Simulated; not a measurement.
# ε₂ of WS₂: r²SCAN, PBEsol and PBE compared

Tungstenite (WS₂) in the hexagonal space group P6₃/mmc, with a = 3.153 Å and c = 12.323 Å. The same cell was run with r²SCAN, PBEsol and PBE on 12 × 12 × 3 k-points with the bands interpolated in between, for independent particles. The plot shows ε₂ for a field across the optic axis.

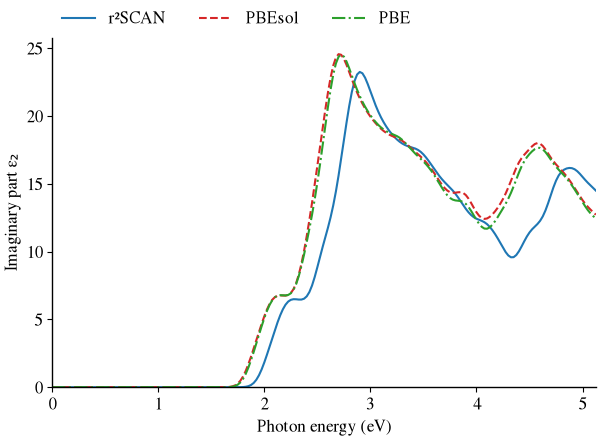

| functional | smallest vertical gap (eV) | ε∞, field across the optic axis | one peak of ε₂ (eV) |
| --- | --- | --- | --- |
| r²SCAN | 1.97 | 13.45 | 2.9 |
| PBEsol | 1.82 | 14.72 | 2.7 |
| PBE | 1.84 | 14.52 | 2.7 |

r²SCAN opens the widest vertical gap, 1.97 eV, 0.15 eV more than PBEsol, and has the lowest ε∞. Excitons are missing, so measured absorption is stronger near its onset. Local fields are left out. With r²SCAN the smallest gap of all, 1.09 eV, is indirect; the weak absorption that sets in there needs phonons and is missing here. These functionals as a rule give too small a gap, while the missing spin–orbit coupling, sizeable for W, as a rule widens it.

Values given without a source come from calculations.

Run times and hardware (SCF, optical response and bands, WS2, 6 atoms, k-mesh 8×8×2, dense mesh 12×12×3), all on 4 threads of Intel Xeon Platinum 8124M at 3.00GHz (Skylake/Cascade Lake), shared host:

| level | cutoff | wall time |
| --- | --- | --- |
| PBEsol | 420 eV | 37 s |
| r2SCAN | 500 eV | 53 s |
| PBE | 420 eV | 34 s |
